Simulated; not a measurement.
# P on the F site in RaF₂: how the atoms around it move

P on the F site in RaF₂, a crystal with space group Fm3̄m: charge state −2, in a supercell of 48 atoms. The atoms were relaxed with PBEsol.

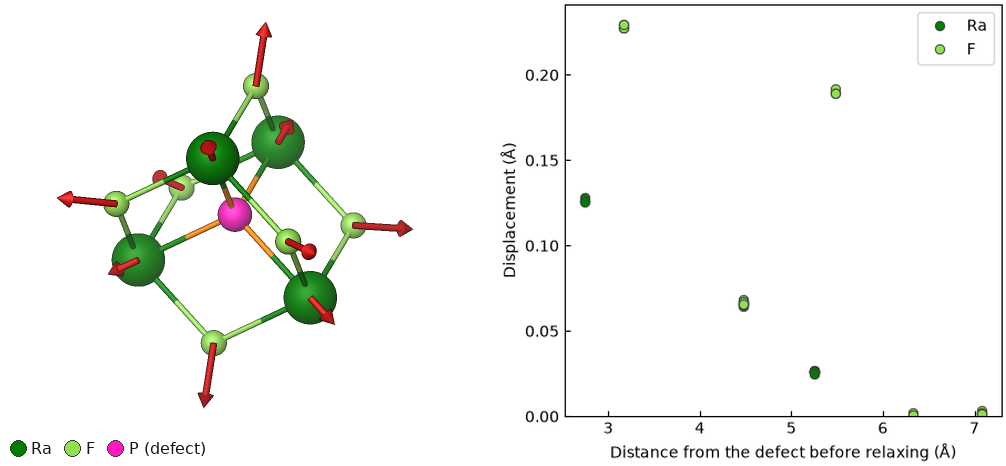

Left: the surroundings of the defect before relaxing, with arrows 7 times as long as the displacements. Right: how far each other atom moves.

The nearest neighbours of the P atom are four Ra. Their distance from it grows from 2.74 to 2.87 Å on average. The largest displacement of another atom is 0.23 Å; beyond 5.5 Å, half the shortest distance between a defect and its periodic image, no atom moves by more than 0.01 Å.

Run time: 94 s on 4 threads of Arm Neoverse V1, shared host (relaxation of atoms, PBEsol, Ra16PF31, 48 atoms, charge -2, k-mesh 1×1×1, cutoff 420 eV).
